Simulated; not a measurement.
# Single-point calculation of SnSeS

SnSeS (P3m1, 12 atoms in the cell), computed with DFT PBE+D3(BJ), scalar-relativistic, plane waves, PAW, no spin polarisation.

The structure derives from a Materials Project entry. It belongs to a series of runs on one base structure; here: the host in the larger cell, on the changed cell's mesh.

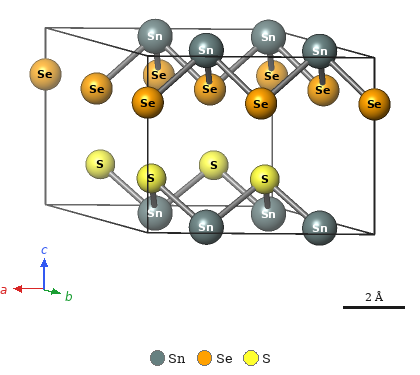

**Figure 1.** The structure (ball-and-stick view of the cell of the calculation, seen at an oblique angle). Near neighbours in the crystal (not all of them lie inside the picture): Sn has 3 S at 2.61 Å and 3 Se at 2.70 Å; Se has 3 Sn at 2.70 Å; S has 3 Sn at 2.61 Å.

The input:
```yaml
crystal:
  lattice:
    - [7.5107988883, 0.0, 0.0]
    - [-3.7553994441, 6.50454264, 0.0]
    - [0.0, 0.0, 5.9052972914]
  atoms:
    - { symbol: Sn, position: [0.1666666667, 0.3333333333, 0.0081371568] }
    - { symbol: Sn, position: [0.1666666667, 0.8333333333, 0.0081371568] }
    - { symbol: Sn, position: [0.6666666667, 0.3333333333, 0.0081371568] }
    - { symbol: Sn, position: [0.6666666667, 0.8333333333, 0.0081371568] }
    - { symbol: Se, position: [0.5, 0.5, 0.7361864402] }
    - { symbol: Se, position: [0.5, 0.0, 0.7361864402] }
    - { symbol: Se, position: [0.0, 0.5, 0.7361864402] }
    - { symbol: Se, position: [0.0, 0.0, 0.7361864402] }
    - { symbol: S, position: [0.3333333333, 0.1666666667, 0.255677403] }
    - { symbol: S, position: [0.3333333333, 0.6666666667, 0.255677403] }
    - { symbol: S, position: [0.8333333333, 0.1666666667, 0.255677403] }
    - { symbol: S, position: [0.8333333333, 0.6666666667, 0.255677403] }
basis:
  ecutwfc: 420
kpoints:
  mp_grid: { grid: [6, 6, 6] }
hamiltonian:
  xc: pbe
  dispersion: d3bj
scf:
  occupations: { method: gaussian, width: 0.1 }
output:
  forces: true
  stress: true
  eigenvalues: true
```

Hardware: 2 threads of Arm Neoverse V2, 24 GiB of memory available, shared host.

Launch command:
```bash
dft run input.yaml --threads 2 --pin off --max-ram 5120MiB --backend cpu --events-out ev --progress --plain --runs-dir out
```

The program's output:
```
Engine: dft, aarch64-unknown-linux-gnu
Pseudopotentials: kind: paw
Pseudopotential: Sn, paw, valence charge 14, recommended cutoff 420 eV (normal), Sn.paw
Pseudopotential: Se, paw, valence charge 16, recommended cutoff 420 eV (normal), Se.paw
Pseudopotential: S, paw, valence charge 6, recommended cutoff 420 eV (normal), S.paw
Functional definition: PBE
  parameter kappa = 0.804
  parameter beta = 0.06672455060314922
  exchange = pbe_x(kappa = kappa, mu = beta*pi^2/3)
  correlation = pbe_c(beta = beta)
Crystal: 12 atoms, lattice volume = 288.499 Å³
Basis set: ecut = 420 eV, 5623 PW (Γ), exchange–correlation on 108×108×80 points (8 copies of the dense FFT grid, shifted against one another)
Bands: 87, of which v1, the nominal top of the filled ones, is band 72 counted from 1 (71 counted from 0)
Symmetry: 24 space group operations
Space group: P3m1 (ITA 156), of the structure as read, at distance tolerance 6.6e-5 Å
k-points: 34 of 216 (time reversal used)
Non-local potential: Sn, projectors of the file, l = 0: 2, l = 1: 2, l = 2: 2, l = 3: 2
Non-local potential: Se, projectors of the file, l = 0: 2, l = 1: 2, l = 2: 3, l = 3: 1
Non-local potential: S, projectors of the file, l = 0: 2, l = 1: 2, l = 2: 2
PAW form: soft (Blöchl's): semilocal exchange-correlation on the pseudo side does not see the compensation charge
PAW one-centre angular grid: Sn, 590 points (default); XC on 64 Gauss nodes
PAW one-centre angular grid: Se, 590 points (default); XC on 64 Gauss nodes
PAW one-centre angular grid: S, 110 points (default); XC on 64 Gauss nodes
Initial density: superposition of atomic densities (neutral atoms: chi_scale 0, normalization atom), corrected by the library's trained network
Initial wavefunctions: pseudopotential atomic-orbital guess
Functional: x = pbe(κ = 0.804, μ = 0.2195149727645171), c = pbe(β = 0.06672455060314922)
SCF iter   1: F=—  HF=-49589.495729 eV  |F-HF|=—  |Δ(HF+E_count)|=         —  Δρ=1.55e-3  dr2=1.11e-2  ethr=1.77e-3  ⟨swp⟩=5.8  Hψ=11182  notcnv=0  defer=38
preconditioner: auto → Resta (q_TF=auto, 2.430 Å⁻¹)  ε∞=3.0  [insulator: Δε(μ)=0.784 eV  Ē_g=15.632 eV  σ=0.100 eV  W_gap=1.00  n_scr=70 (ndim 8)  ℏωp=22.3 eV  f_vac=0.032  D(μ)=0.00/eV (n_scr^D=0)  ε∞_Penn≈3.0]
SCF iter   2: F=—  HF=-49589.491035 eV  |F-HF|=—  |Δ(HF+E_count)|=   4.69e-3  Δρ=7.20e-4  dr2=1.29e-3  ethr=7.70e-6  ⟨swp⟩=2.0  Hψ=5753  notcnv=0  defer=51
SCF iter   3: F=—  HF=-49589.491338 eV  |F-HF|=—  |Δ(HF+E_count)|=   3.03e-4  Δρ=3.40e-4  dr2=2.49e-4  ethr=8.95e-7  ⟨swp⟩=2.0  Hψ=5040  notcnv=0  defer=3
automatic band count: iteration 3 solves 83 bands in place of 87: the levels show a gap, and the empty bands left out lie too high to hold charge; the band table lists the bands solved (type scf.n_extra_bands for more)
SCF iter   4: F=—  HF=-49589.491489 eV  |F-HF|=—  |Δ(HF+E_count)|=   1.50e-4  Δρ=1.11e-4  dr2=2.33e-5  ethr=1.73e-7  ⟨swp⟩=2.0  Hψ=3524  notcnv=0  defer=3
SCF iter   5: F=—  HF=-49589.491396 eV  |F-HF|=—  |Δ(HF+E_count)|=   9.32e-5  Δρ=2.05e-5  dr2=1.64e-6  ethr=1.62e-8  ⟨swp⟩=2.0  Hψ=4360  notcnv=0  defer=3
SCF iter   6: F=—  HF=-49589.491396 eV  |F-HF|=—  |Δ(HF+E_count)|=   9.30e-7  Δρ=7.45e-6  dr2=2.11e-7  ethr=1.14e-9  ⟨swp⟩=2.0  Hψ=4360  notcnv=0  defer=3
SCF iter   7: F=-49589.491397 eV  HF=-49589.491397 eV  |F-HF|=1.06e-8  |Δ(HF+E_count)|=   3.19e-7  Δρ=2.10e-6  dr2=1.53e-8  ethr=6.94e-11  ⟨swp⟩=9.9  Hψ=11630  notcnv=0
SCF 1 converged in 7 iterations: F = -49589.491397 eV  dr2 = 1.53e-8
  greatest PAW one-centre occupation: 1.000 electrons in one spin orbital (limit 2), on the Se atom at site 7 (counted from 0), in its partial waves of l = 2
SCF converged after 7 iterations
Free energy (F): -49589.491397 eV
Harris-Foulkes:  -49589.491397 eV  (|F-HF|=1.06e-8)
Internal energy: -49589.491397 eV  (E = F + TS)
E sigma→0 (E₀):  -49589.491397 eV
Fermi energy:    8.000825 eV
--- Per-component energies (eV) ---
  E_band       = -1951.931481
  E_kinetic    = 1649.953187
  E_local      = -15876.265463  (includes V_loc(G=0)·N_el)
  E_nonlocal   = -2391.181223
  E_hartree    = 8191.943456
  E_xc         = -2329.089694
  E_vxc        = -1120.137602  (∫ρ·V_xc dr)
  E_paw        = -26612.996407  (= ΣΔE_a)
  E_vpaw       = -598.184713  (= ΣTr[D̂ρ^β])
  E_aug_tail   = -0.002432  (compensation charges beyond the density's cutoff)
  E_ewald      = -12217.693104
  E_disp       = -4.159717  (pairwise vdW)
  E_smearing   = -0.000000  (= −TS)
  E_closure    = 0.000000  (closes the sum)
  Σ components = -49589.491397   (vs F -49589.491397, Δ=0.00e0)
--- Forces (eV/Å), atoms counted from 1 ---
  atom   1  Sn    -0.00000000    -0.00000000     0.00988499
  atom   2  Sn    -0.00000000     0.00000000     0.00988499
  atom   3  Sn    -0.00000000     0.00000000     0.00988499
  atom   4  Sn    -0.00000000    -0.00000000     0.00988499
  atom   5  Se    -0.00000000    -0.00000000    -0.02406515
  atom   6  Se     0.00000000     0.00000000    -0.02406515
  atom   7  Se    -0.00000000    -0.00000000    -0.02406515
  atom   8  Se    -0.00000000    -0.00000000    -0.02406515
  atom   9  S     -0.00000000     0.00000000     0.01417586
  atom  10  S     -0.00000000     0.00000000     0.01417586
  atom  11  S      0.00000000     0.00000000     0.01417586
  atom  12  S     -0.00000000     0.00000000     0.01417586
  max |Σ_I F_I| component: 1.72e-5 eV/Å
--- Stress (GPa, compression-positive) ---
        0.010202      -0.000000       0.000000
       -0.000000       0.010202       0.000000
        0.000000       0.000000       0.135067
  P = ⅓ Tr σ = 0.0518 GPa (0.518 kbar)
--- Band table (eV; the first three rows and the last of 34) ---
  k-point 0: bands = ["-39.0985", "-39.0985", "-39.0985", "-39.0985", "-39.0985", "-39.0978", "-39.0978", "-39.0978", "-39.0833", "-39.0833", "-39.0833", "-39.0832", "-39.0832", "-39.0832", "-39.0831", "-39.0831", "-39.0766", "-39.0762", "-39.0762", "-39.0762", "-13.6919", "-13.6919", "-13.6919", "-13.6326", "-13.6326", "-13.6078", "-13.6078", "-13.6078", "-13.6075", "-13.6075", "-13.6075", "-13.5982", "-13.5797", "-13.5797", "-13.5562", "-13.5562", "-13.5562", "-13.5544", "-13.5544", "-13.5544", "-6.2752", "-4.5749", "-4.5749", "-4.5749", "-4.4082", "-3.9925", "-3.9925", "-3.9925", "0.5506", "0.5506", "0.5506", "1.4614", "3.2441", "3.2441", "3.2441", "4.5482", "4.5482", "4.5482", "4.9062", "4.9062", "4.9062", "6.1848", "6.1848", "6.1848", "6.5464", "6.5464", "7.2665", "7.2665", "7.2665", "7.4041", "7.4041", "7.5308", "8.7449", "8.9202", "8.9202", "8.9202", "10.8297", "11.5164", "11.5164", "11.5164", "12.4775", "12.4775", "12.9966"]
  k-point 1: bands = ["-39.0985", "-39.0985", "-39.0985", "-39.0985", "-39.0985", "-39.0978", "-39.0978", "-39.0978", "-39.0833", "-39.0833", "-39.0833", "-39.0832", "-39.0832", "-39.0832", "-39.0831", "-39.0831", "-39.0766", "-39.0762", "-39.0762", "-39.0762", "-13.6920", "-13.6920", "-13.6920", "-13.6326", "-13.6326", "-13.6078", "-13.6078", "-13.6078", "-13.6075", "-13.6075", "-13.6075", "-13.5981", "-13.5797", "-13.5797", "-13.5561", "-13.5561", "-13.5561", "-13.5544", "-13.5544", "-13.5544", "-6.2241", "-4.5463", "-4.5463", "-4.5463", "-4.5205", "-4.0131", "-4.0131", "-4.0131", "0.5012", "0.5012", "0.5012", "1.6956", "3.0681", "3.0681", "3.0681", "4.7550", "4.7550", "4.7550", "4.9541", "4.9541", "4.9541", "6.4620", "6.4620", "6.4620", "6.5360", "6.5360", "6.8489", "7.1468", "7.1468", "7.1468", "7.4336", "7.4336", "8.6839", "8.6839", "8.6839", "9.2736", "10.8472", "11.5993", "11.5993", "11.5993", "12.3863", "12.3863", "13.2198"]
  k-point 2: bands = ["-39.0985", "-39.0985", "-39.0985", "-39.0985", "-39.0985", "-39.0978", "-39.0978", "-39.0978", "-39.0833", "-39.0833", "-39.0833", "-39.0832", "-39.0832", "-39.0832", "-39.0831", "-39.0831", "-39.0766", "-39.0762", "-39.0762", "-39.0762", "-13.6922", "-13.6922", "-13.6922", "-13.6326", "-13.6326", "-13.6079", "-13.6079", "-13.6079", "-13.6076", "-13.6076", "-13.6076", "-13.5980", "-13.5797", "-13.5797", "-13.5560", "-13.5560", "-13.5560", "-13.5544", "-13.5544", "-13.5544", "-6.1021", "-4.7567", "-4.4790", "-4.4790", "-4.4790", "-4.0646", "-4.0646", "-4.0646", "0.4114", "0.4114", "0.4114", "2.2450", "2.7767", "2.7767", "2.7767", "5.0632", "5.0632", "5.0632", "5.2618", "5.2618", "5.2618", "5.8578", "6.5170", "6.5170", "6.7760", "6.7760", "6.7760", "6.9042", "6.9042", "6.9042", "7.4919", "7.4919", "8.4375", "8.4375", "8.4375", "9.8855", "10.8698", "11.8190", "11.8190", "11.8190", "12.2144", "12.2144", "12.9400"]
  k-point 33: bands = ["-39.0985", "-39.0985", "-39.0985", "-39.0981", "-39.0981", "-39.0981", "-39.0981", "-39.0981", "-39.0833", "-39.0832", "-39.0832", "-39.0832", "-39.0832", "-39.0831", "-39.0831", "-39.0831", "-39.0763", "-39.0763", "-39.0763", "-39.0761", "-13.6606", "-13.6606", "-13.6606", "-13.6510", "-13.6490", "-13.6183", "-13.6183", "-13.6183", "-13.5934", "-13.5934", "-13.5934", "-13.5829", "-13.5829", "-13.5829", "-13.5795", "-13.5788", "-13.5651", "-13.5651", "-13.5651", "-13.5605", "-5.2455", "-5.2455", "-5.2455", "-4.3483", "-4.3483", "-4.3483", "-4.0904", "-4.0494", "0.3693", "1.5239", "1.5239", "1.5239", "3.2588", "3.4473", "3.8443", "4.0811", "4.0811", "4.0811", "4.8681", "4.8681", "4.8681", "5.6089", "5.6089", "5.6089", "6.5107", "6.5107", "6.5107", "6.8233", "6.8233", "6.8233", "7.1233", "7.2811", "9.7655", "9.7655", "9.7655", "10.1161", "12.2720", "12.3135", "12.3135", "12.3135", "12.3177", "13.3338", "13.3338"]
```

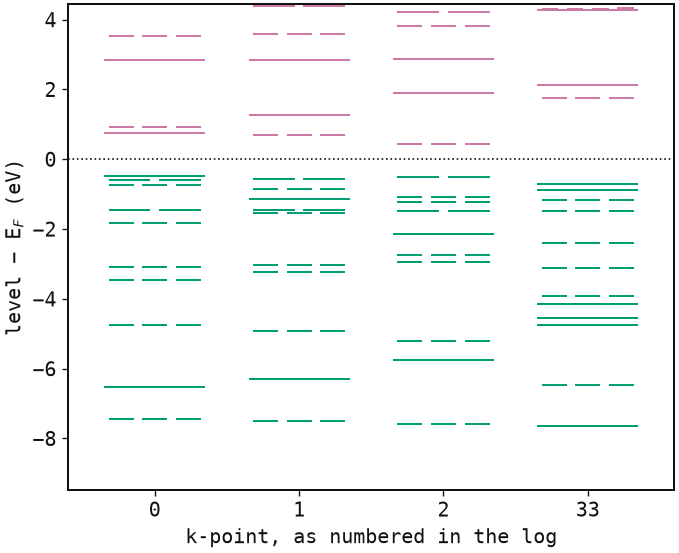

**Figure 2.** Kohn–Sham levels near the Fermi level (dotted) at the few k-points that the log prints; levels within 0.02 eV of each other stand side by side. Among these points the highest filled and lowest empty levels are 0.91 eV apart; the gap on the full mesh, 0.77 eV, has an edge at a point that isn't printed.

Summary:

- outcome: converged
- space group (tolerance 0.01 Å): P3m1 (156)
- electrons treated: 144
- free energy: −49589.4914 eV
- Fermi energy: 8.001 eV
- gap on the k-point mesh: 0.77 eV
- pressure: 0.05 GPa
- largest force (length of the vector): 0.024 eV/Å
- wall time: 29 s (CPU time 58 s)
- peak memory: 0.96 GiB
